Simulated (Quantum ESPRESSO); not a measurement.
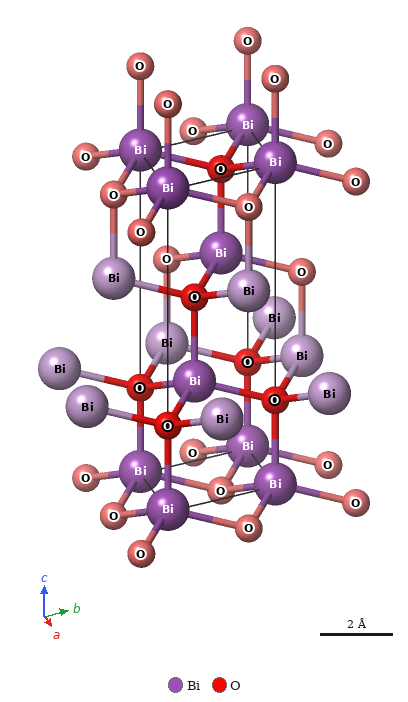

Fig. 1: The input geometry (ball-and-stick view of the cell 3 times as large as that of the calculation, set on its symmetry axes, seen slightly off an axis; neighbours outside the cell are drawn fainter). Near neighbours in the crystal (not all of them lie inside the picture): Bi has 4 O at 2.41 to 2.44 Å; O has 4 Bi at 2.41 to 2.44 Å.

BiO: relaxation of cell and atoms (part 1 of 3)

The run: relaxation of cell and atoms of BiO (2 atoms in the cell). Method and program: Kohn-Sham DFT of a periodic cell, PBEsol, PseudoDojo 0.4 SR PBEsol stringent, no spin polarisation (Quantum ESPRESSO 7.5).

The structure derives from a Materials Project entry.

### Log
```
This program is part of the open-source Quantum ESPRESSO suite
     for quantum simulation of materials; please cite
         "P. Giannozzi et al., J. Phys.:Condens. Matter 21 395502 (2009);
         "P. Giannozzi et al., J. Phys.:Condens. Matter 29 465901 (2017);
         "P. Giannozzi et al., J. Chem. Phys. 152 154105 (2020);
          URL
     in publications or presentations arising from this work. More details at

     Message from routine setup:
     using ibrav=0 with symmetry is DISCOURAGED, use correct ibrav instead

     K-points division:     npool     =       2
     Subspace diagonalization in iterative solution of the eigenvalue problem:
     a serial algorithm will be used

     G-vector sticks info
     --------------------
     sticks:   dense  smooth     PW     G-vecs:    dense   smooth      PW
     Sum        1401    1401    417                34831    34831    5689

     Using Slab Decomposition

     bravais-lattice index     =            0
     lattice parameter (alat)  =       7.3388  a.u.
     unit-cell volume          =     291.9320 (a.u.)^3
     number of atoms/cell      =            2
     number of atomic types    =            2
     number of electrons       =        29.00
     number of Kohn-Sham states=           22
     kinetic-energy cutoff     =      92.0000  Ry
     charge density cutoff     =     368.0000  Ry
     scf convergence threshold =      4.0E-10
     mixing beta               =       0.5000
     number of iterations used =            8  plain     mixing
     energy convergence thresh.=      1.0E-05
     force convergence thresh. =      4.0E-04
     press convergence thresh. =      3.0E-01
     Exchange-correlation= PBESOL
                           (   1   4  10   8   0   0   0)
     nstep                     =           40

     celldm(1)=   7.338789  celldm(2)=   0.000000  celldm(3)=   0.000000
     celldm(4)=   0.000000  celldm(5)=   0.000000  celldm(6)=   0.000000

     crystal axes: (cart. coord. in units of alat)
               a(1) = (   0.514971   0.297318   0.803994 )
               a(2) = (  -0.514971   0.297318   0.803994 )
               a(3) = (   0.000000  -0.594637   0.803994 )

     reciprocal axes: (cart. coord. in units 2 pi/alat)
               b(1) = (  0.970929  0.560566  0.414597 )
               b(2) = ( -0.970929  0.560566  0.414597 )
               b(3) = (  0.000000 -1.121133  0.414597 )

     PseudoPot. # 1 for Bi read from file:
     Bi.upf
     Pseudo is Norm-conserving + core correction, Zval = 23.0
     Generated using ONCVPSP code by D. R. Hamann
     Using radial grid of 1472 points,  6 beta functions with:
                l(1) =   0
                l(2) =   0
                l(3) =   1
                l(4) =   1
                l(5) =   2
                l(6) =   2

     PseudoPot. # 2 for O  read from file:
     O.upf
     Pseudo is Norm-conserving + core correction, Zval =  6.0
     Generated using ONCVPSP code by D. R. Hamann
     Using radial grid of  936 points,  5 beta functions with:
                l(1) =   0
                l(2) =   0
                l(3) =   1
                l(4) =   1
                l(5) =   2

     atomic species   valence    mass     pseudopotential
     Bi               23.00   208.98040     Bi( 1.00)
     O                 6.00    15.99900     O ( 1.00)

      6 Sym. Ops. (no inversion) found

   Cartesian axes

     site n.     atom                  positions (alat units)
         1        Bi     tau(   1) = (   0.0000000   0.0000000   0.0175399  )
         2        O      tau(   2) = (   0.0000000   0.0000000   0.6457555  )

     number of k points=    65  Fermi-Dirac smearing, width (Ry)=  0.0037
                       cart. coord. in units 2pi/alat
        k(    1) = (   0.0000000   0.0000000   0.0000000), wk =   0.0039062
        k(    2) = (   0.0000000  -0.1401416   0.0518246), wk =   0.0234375
        k(    3) = (   0.0000000  -0.2802831   0.1036491), wk =   0.0234375
        k(    4) = (   0.0000000  -0.4204247   0.1554737), wk =   0.0234375
        k(    5) = (   0.0000000   0.5605663  -0.2072983), wk =   0.0117188
        k(    6) = (  -0.1213662  -0.0700708   0.1036491), wk =   0.0234375
        k(    7) = (  -0.1213662  -0.2102124   0.1554737), wk =   0.0468750
        k(    8) = (  -0.1213662  -0.3503539   0.2072983), wk =   0.0468750
        k(    9) = (  -0.1213662   0.6306371  -0.1554737), wk =   0.0468750
        k(   10) = (  -0.1213662   0.4904955  -0.1036491), wk =   0.0468750
        k(   11) = (  -0.1213662   0.3503539  -0.0518246), wk =   0.0468750
        k(   12) = (  -0.1213662   0.2102124  -0.0000000), wk =   0.0234375
        k(   13) = (  -0.2427323  -0.1401416   0.2072983), wk =   0.0234375
        k(   14) = (  -0.2427323  -0.2802831   0.2591228), wk =   0.0468750
        k(   15) = (  -0.2427323   0.7007079  -0.1036491), wk =   0.0468750
        k(   16) = (  -0.2427323   0.5605663  -0.0518246), wk =   0.0468750
        k(   17) = (  -0.2427323   0.4204247  -0.0000000), wk =   0.0234375
        k(   18) = (  -0.3640985  -0.2102124   0.3109474), wk =   0.0234375
        k(   19) = (  -0.3640985   0.7707786  -0.0518246), wk =   0.0468750
        k(   20) = (  -0.3640985   0.6306371  -0.0000000), wk =   0.0234375
        k(   21) = (   0.4854646   0.2802831  -0.4145966), wk =   0.0117188
        k(   22) = (   0.0000000   0.0000000   0.1554737), wk =   0.0078125
        k(   23) = (   0.0000000  -0.1401416   0.2072983), wk =   0.0234375
        k(   24) = (   0.0000000  -0.2802831   0.2591228), wk =   0.0234375
        k(   25) = (   0.0000000   0.7007079  -0.1036491), wk =   0.0234375
        k(   26) = (   0.0000000   0.5605663  -0.0518246), wk =   0.0234375
        k(   27) = (   0.0000000   0.4204247  -0.0000000), wk =   0.0234375
        k(   28) = (   0.0000000   0.2802831   0.0518246), wk =   0.0234375
        k(   29) = (  -0.1213662  -0.0700708   0.2591228), wk =   0.0234375
        k(   30) = (  -0.1213662  -0.2102124   0.3109474), wk =   0.0468750
        k(   31) = (  -0.1213662   0.7707786  -0.0518246), wk =   0.0468750
        k(   32) = (  -0.1213662   0.6306371  -0.0000000), wk =   0.0468750
        k(   33) = (  -0.1213662   0.4904955   0.0518246), wk =   0.0468750
        k(   34) = (  -0.1213662   0.3503539   0.1036491), wk =   0.0468750
        k(   35) = (  -0.2427323  -0.1401416   0.3627720), wk =   0.0234375
        k(   36) = (  -0.2427323   0.8408494  -0.0000000), wk =   0.0468750
        k(   37) = (  -0.2427323   0.7007079   0.0518246), wk =   0.0468750
        k(   38) = (  -0.2427323   0.5605663   0.1036491), wk =   0.0468750
        k(   39) = (  -0.2427323   0.4204247   0.1554737), wk =   0.0468750
        k(   40) = (   0.6068308   0.3503539  -0.3627720), wk =   0.0234375
        k(   41) = (   0.6068308   0.2102124  -0.3109474), wk =   0.0468750
        k(   42) = (   0.6068308   0.0700708  -0.2591228), wk =   0.0468750
        k(   43) = (   0.6068308  -0.0700708  -0.2072983), wk =   0.0234375
        k(   44) = (   0.4854646   0.2802831  -0.2591228), wk =   0.0234375
        k(   45) = (   0.4854646   0.1401416  -0.2072983), wk =   0.0468750
        k(   46) = (   0.3640985   0.2102124  -0.1554737), wk =   0.0234375
        k(   47) = (   0.0000000   0.0000000   0.3109474), wk =   0.0078125
        k(   48) = (   0.0000000  -0.1401416   0.3627720), wk =   0.0234375
        k(   49) = (   0.0000000   0.8408494  -0.0000000), wk =   0.0234375
        k(   50) = (   0.0000000   0.7007079   0.0518246), wk =   0.0234375
        k(   51) = (   0.0000000   0.5605663   0.1036491), wk =   0.0234375
        k(   52) = (  -0.1213662  -0.0700708   0.4145966), wk =   0.0234375
        k(   53) = (  -0.1213662   0.9109202   0.0518246), wk =   0.0468750
        k(   54) = (  -0.1213662   0.7707786   0.1036491), wk =   0.0468750
        k(   55) = (  -0.1213662   0.6306371   0.1554737), wk =   0.0468750
        k(   56) = (   0.7281970   0.4204247  -0.3109474), wk =   0.0234375
        k(   57) = (   0.7281970   0.2802831  -0.2591228), wk =   0.0468750
        k(   58) = (   0.7281970   0.1401416  -0.2072983), wk =   0.0234375
        k(   59) = (   0.6068308   0.3503539  -0.2072983), wk =   0.0234375
        k(   60) = (  -0.0000000   0.0000000   0.4664211), wk =   0.0078125
        k(   61) = (  -0.0000000   0.9809910   0.1036491), wk =   0.0234375
        k(   62) = (  -0.0000000   0.8408494   0.1554737), wk =   0.0234375
        k(   63) = (   0.8495631   0.4904955  -0.2591228), wk =   0.0234375
        k(   64) = (   0.8495631   0.3503539  -0.2072983), wk =   0.0234375
        k(   65) = (   0.0000000   0.0000000  -0.6218948), wk =   0.0039062

     Dense  grid:    34831 G-vectors     FFT dimensions: (  45,  45,  45)

     Initial potential from superposition of free atoms

     starting charge      28.9992, renormalised to      29.0000
     Starting wfcs are   17 randomized atomic wfcs +    5 random wfcs

     Self-consistent Calculation

     iteration #  1     ecut=    92.00 Ry     beta= 0.50
     Davidson diagonalization with overlap
     ethr =  1.00E-02,  avg # of iterations =  5.8

     total energy              =    -496.73273179 Ry
     estimated scf accuracy    <       0.63213916 Ry

     iteration #  2     ecut=    92.00 Ry     beta= 0.50
     Davidson diagonalization with overlap
     ethr =  2.18E-03,  avg # of iterations =  2.0

     total energy              =    -496.83360647 Ry
     estimated scf accuracy    <       1.02610038 Ry

     iteration #  3     ecut=    92.00 Ry     beta= 0.50
     Davidson diagonalization with overlap
     ethr =  2.18E-03,  avg # of iterations =  2.0

     total energy              =    -497.00498192 Ry
     estimated scf accuracy    <       0.01119730 Ry

     iteration #  4     ecut=    92.00 Ry     beta= 0.50
     Davidson diagonalization with overlap
     ethr =  3.86E-05,  avg # of iterations =  4.5

     total energy              =    -497.00520960 Ry
     estimated scf accuracy    <       0.02744317 Ry

     iteration #  5     ecut=    92.00 Ry     beta= 0.50
     Davidson diagonalization with overlap
     ethr =  3.86E-05,  avg # of iterations =  2.0

     total energy              =    -497.00851221 Ry
     estimated scf accuracy    <       0.00016524 Ry

     iteration #  6     ecut=    92.00 Ry     beta= 0.50
     Davidson diagonalization with overlap
     ethr =  5.70E-07,  avg # of iterations =  3.8

     total energy              =    -497.00854109 Ry
     estimated scf accuracy    <       0.00002092 Ry

     iteration #  7     ecut=    92.00 Ry     beta= 0.50
     Davidson diagonalization with overlap
     ethr =  7.22E-08,  avg # of iterations =  2.0

     total energy              =    -497.00854334 Ry
     estimated scf accuracy    <       0.00000042 Ry

     iteration #  8     ecut=    92.00 Ry     beta= 0.50
     Davidson diagonalization with overlap
     ethr =  1.46E-09,  avg # of iterations =  2.4

     total energy              =    -497.00854336 Ry
     estimated scf accuracy    <       0.00000019 Ry

     iteration #  9     ecut=    92.00 Ry     beta= 0.50
     Davidson diagonalization with overlap
     ethr =  6.39E-10,  avg # of iterations =  2.0

     total energy              =    -497.00854338 Ry
     estimated scf accuracy    <       0.00000003 Ry

     iteration # 10     ecut=    92.00 Ry     beta= 0.50
     Davidson diagonalization with overlap
     ethr =  1.15E-10,  avg # of iterations =  2.0

     End of self-consistent calculation

          k = 0.0000 0.0000 0.0000 (  4387 PWs)   bands (ev):

  -143.1506 -81.1797 -81.1797 -81.1713 -12.4852 -12.4852 -12.4675 -12.4430
   -12.4430  -8.2514   0.9671   6.9336   6.9336   7.1935  13.3739  13.3739
    13.6816  16.5619  21.1524  21.1525  21.5651  23.2371

          k = 0.0000-0.1401 0.0518 (  4346 PWs)   bands (ev):

  -143.1506 -81.1797 -81.1797 -81.1713 -12.4939 -12.4813 -12.4643 -12.4429
   -12.4419  -8.1588   0.8094   6.8482   6.9538   7.1158  12.5442  13.5127
    13.7044  17.6891  20.5636  20.6786  21.1536  23.9188

          k = 0.0000-0.2803 0.1036 (  4348 PWs)   bands (ev):

  -143.1506 -81.1798 -81.1797 -81.1714 -12.5166 -12.4750 -12.4609 -12.4395
   -12.4329  -7.9211   0.4120   6.6553   6.8929   6.9476  11.6844  13.7721
    13.8051  18.2499  20.1974  20.8477  21.2768  24.7669

          k = 0.0000-0.4204 0.1555 (  4357 PWs)   bands (ev):

  -143.1506 -81.1798 -81.1797 -81.1714 -12.5396 -12.4738 -12.4626 -12.4311
   -12.4184  -7.6588  -0.0152   6.4781   6.7106   6.7864  11.4708  13.7879
    14.0287  17.9536  20.1612  21.0899  21.6906  24.9410

          k = 0.0000 0.5606-0.2073 (  4362 PWs)   bands (ev):

  -143.1506 -81.1799 -81.1797 -81.1714 -12.5491 -12.4743 -12.4639 -12.4265
   -12.4118  -7.5413  -0.2028   6.4085   6.6153   6.7161  11.4930  13.7816
    14.0992  17.8438  20.2591  21.1657  21.5885  24.8282

          k =-0.1214-0.0701 0.1036 (  4355 PWs)   bands (ev):

  -143.1506 -81.1797 -81.1797 -81.1713 -12.5003 -12.4753 -12.4627 -12.4465
   -12.4396  -8.1263   0.7817   6.6985   6.8768   7.2924  12.2532  13.5327
    13.7058  18.1572  19.1658  21.7862  22.0651  23.3795

          k =-0.1214-0.2102 0.1555 (  4349 PWs)   bands (ev):

  -143.1506 -81.1798 -81.1797 -81.1714 -12.5206 -12.4684 -12.4558 -12.4475
   -12.4326  -7.9356   0.4913   6.3993   6.6928   7.4751  11.4620  13.6436
    13.8537  18.2762  19.3652  21.7439  22.2961  24.2415

          k =-0.1214-0.3504 0.2073 (  4352 PWs)   bands (ev):

  -143.1506 -81.1798 -81.1798 -81.1714 -12.5408 -12.4687 -12.4562 -12.4403
   -12.4194  -7.6784   0.0901   5.9795   6.5351   7.5817  11.2373  13.5312
    13.9783  18.1397  19.6912  21.6148  22.5967  24.4491

          k =-0.1214 0.6306-0.1555 (  4343 PWs)   bands (ev):

  -143.1506 -81.1799 -81.1798 -81.1714 -12.5511 -12.4708 -12.4582 -12.4321
   -12.4132  -7.5084  -0.1800   5.6720   6.5034   7.5896  11.4290  13.3112
    14.0184  18.3015  19.7565  21.4117  22.5423  24.6208

          k =-0.1214 0.4905-0.1036 (  4346 PWs)   bands (ev):

  -143.1506 -81.1799 -81.1798 -81.1714 -12.5466 -12.4707 -12.4582 -12.4306
   -12.4192  -7.5496  -0.1350   5.6631   6.6198   7.5675  11.5477  13.1922
    14.0024  18.5614  19.9192  20.9514  22.5675  24.7246

          k =-0.1214 0.3504-0.0518 (  4350 PWs)   bands (ev):

  -143.1506 -81.1798 -81.1798 -81.1714 -12.5298 -12.4700 -12.4568 -12.4386
   -12.4298  -7.7704   0.1852   5.9741   6.8283   7.4747  11.5851  13.3002
    13.9170  18.8640  19.9351  20.5452  22.5317  24.4126

          k =-0.1214 0.2102-0.0000 (  4349 PWs)   bands (ev):

  -143.1506 -81.1798 -81.1797 -81.1713 -12.5094 -12.4743 -12.4590 -12.4441
   -12.4377  -8.0191   0.5691   6.4643   7.0187   7.2264  11.9682  13.5123
    13.7527  18.8051  19.6924  20.2758  22.3861  23.6574

          k =-0.2427-0.1401 0.2073 (  4361 PWs)   bands (ev):

  -143.1506 -81.1798 -81.1798 -81.1714 -12.5438 -12.4558 -12.4517 -12.4420
   -12.4310  -7.8075   0.3525   6.1832   6.4304   7.8378  10.7049  13.9128
    14.0156  17.0581  20.2192  23.4144  23.6442  23.7859

          k =-0.2427-0.2803 0.2591 (  4361 PWs)   bands (ev):

  -143.1506 -81.1798 -81.1798 -81.1714 -12.5626 -12.4610 -12.4421 -12.4384
   -12.4197  -7.5983   0.0737   5.7681   6.2407   8.1506  10.3717  13.7508
    14.1870  16.8261  20.5171  23.0832  23.3745  25.1695

          k =-0.2427 0.7007-0.1036 (  4349 PWs)   bands (ev):

  -143.1506 -81.1798 -81.1798 -81.1714 -12.5667 -12.4635 -12.4415 -12.4385
   -12.4138  -7.4266  -0.1648   5.2583   6.2105   8.3768  10.7239  13.1355
    14.2320  17.1495  20.8756  22.4971  22.9599  25.0935

          k =-0.2427 0.5606-0.0518 (  4342 PWs)   bands (ev):

  -143.1506 -81.1798 -81.1798 -81.1714 -12.5579 -12.4651 -12.4426 -12.4377
   -12.4213  -7.4088  -0.2148   5.0457   6.3578   8.3680  11.4456  12.4196
    14.1854  17.7554  20.9609  21.7151  23.0025  24.9363

          k =-0.2427 0.4204-0.0000 (  4332 PWs)   bands (ev):

  -143.1506 -81.1798 -81.1798 -81.1714 -12.5439 -12.4671 -12.4454 -12.4381
   -12.4304  -7.5579  -0.0645   5.3084   6.6105   8.0681  11.7427  12.4047
    14.0754  18.6520  20.4171  21.0512  22.8057  24.7711

          k =-0.3641-0.2102 0.3109 (  4356 PWs)   bands (ev):

  -143.1506 -81.1798 -81.1798 -81.1715 -12.5862 -12.4658 -12.4309 -12.4199
   -12.4193  -7.4592  -0.0702   5.7241   6.0021   8.3498   9.6775  14.3030
    14.3418  16.0095  20.1601  24.2990  24.8694  25.0971

          k =-0.3641 0.7708-0.0518 (  4350 PWs)   bands (ev):

  -143.1506 -81.1798 -81.1798 -81.1715 -12.5915 -12.4669 -12.4305 -12.4203
   -12.4124  -7.3408  -0.2111   5.3556   5.9396   8.6629   9.6745  13.9142
    14.4188  16.1503  20.2954  23.9149  24.3704  25.2260

          k =-0.3641 0.6306-0.0000 (  4336 PWs)   bands (ev):

  -143.1506 -81.1798 -81.1798 -81.1715 -12.5774 -12.4631 -12.4379 -12.4266
   -12.4180  -7.3195  -0.2526   4.9703   6.0805   8.7558  10.4381  13.0468
    14.3497  16.7075  21.0736  22.8734  23.5667  25.0777

          k = 0.4855 0.2803-0.4146 (  4350 PWs)   bands (ev):

  -143.1506 -81.1798 -81.1798 -81.1715 -12.6032 -12.4701 -12.4251 -12.4114
   -12.4107  -7.3040  -0.2484   5.5469   5.8328   8.5464   9.3166  14.4712
    14.4752  15.7647  19.7695  24.5344  25.1338  25.2787

          k = 0.0000 0.0000 0.1555 (  4353 PWs)   bands (ev):

  -143.1506 -81.1797 -81.1797 -81.1714 -12.4801 -12.4797 -12.4797 -12.4427
   -12.4427  -8.1527   0.8671   6.8471   6.8471   7.1484  12.6408  13.4485
    13.4485  17.7728  20.6975  20.7310  20.7310  23.9155

          k = 0.0000-0.1401 0.2073 (  4350 PWs)   bands (ev):

  -143.1506 -81.1798 -81.1797 -81.1714 -12.5040 -12.4747 -12.4651 -12.4462
   -12.4357  -8.0085   0.6615   6.5226   6.8098   7.2504  11.8575  13.5169
    13.6317  18.8050  19.6870  19.8318  22.6245  23.8602

          k = 0.0000-0.2803 0.2591 (  4347 PWs)   bands (ev):

  -143.1506 -81.1798 -81.1797 -81.1714 -12.5291 -12.4672 -12.4618 -12.4440
   -12.4239  -7.7596   0.2672   6.0888   6.6182   7.4454  11.3997  13.3304
    13.9255  19.0039  19.6125  20.0708  23.0397  24.7831

          k = 0.0000 0.7007-0.1036 (  4362 PWs)   bands (ev):

  -143.1506 -81.1799 -81.1798 -81.1714 -12.5467 -12.4659 -12.4628 -12.4331
   -12.4173  -7.5433  -0.0911   5.8114   6.3987   7.5579  11.4668  13.0808
    14.1132  18.7150  20.0715  20.2046  23.1485  24.7697

          k = 0.0000 0.5606-0.0518 (  4342 PWs)   bands (ev):

  -143.1506 -81.1799 -81.1798 -81.1714 -12.5504 -12.4652 -12.4625 -12.4262
   -12.4210  -7.5087  -0.1787   5.8444   6.2706   7.6202  11.5664  13.0100
    14.1486  18.4684  20.2405  20.7512  22.6376  24.8892
```

The PBEsol cell relaxation behind this (2 atoms in its input) took 5 min of wall time on 2 MPI ranks of Arm Neoverse V2. The command was `OMP_NUM_THREADS=1 mpirun -n 2 pw.x -nk 2 -in pw.in > pw.out`. The host was shared with other jobs, which can slow a run.
